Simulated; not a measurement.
# Mode Grüneisen parameters of Mo

Mo (space group Im3̄m, No. 229), a = 3.130 Å. Phonons computed with PBEsol from force constants that density-functional perturbation theory gave on 4 × 4 × 4 wavevectors.

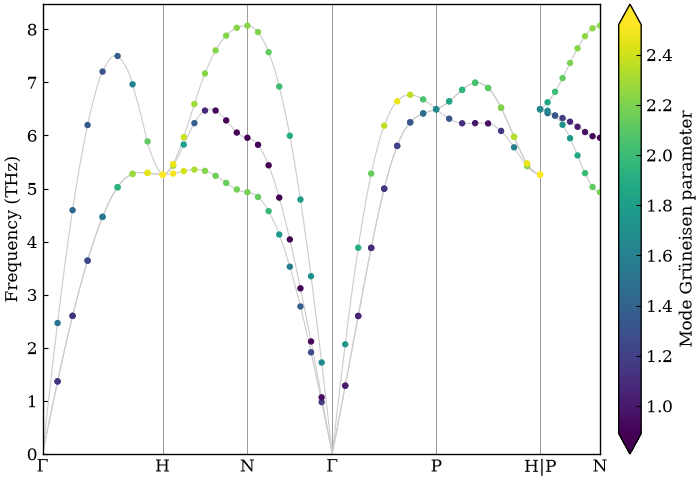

The Grüneisen parameter of a mode, −d ln ω / d ln V, tells how its frequency responds to a change of volume; here it comes from phonons at 98.5 and 101.5 % of the volume. Apart from Γ itself it runs on this path from 0.87 (between N and H, about 25 % of the way from N, 6.28 THz) to 2.52 (at H, 5.26 THz). All the modes shown soften when the crystal expands.

The run (DFPT phonons, PBEsol, Mo, 1 atom, k-mesh 20×20×20, cutoff 420 eV, q-mesh 4×4×4) took 65 s on 8 threads of Arm Neoverse V2, shared host.
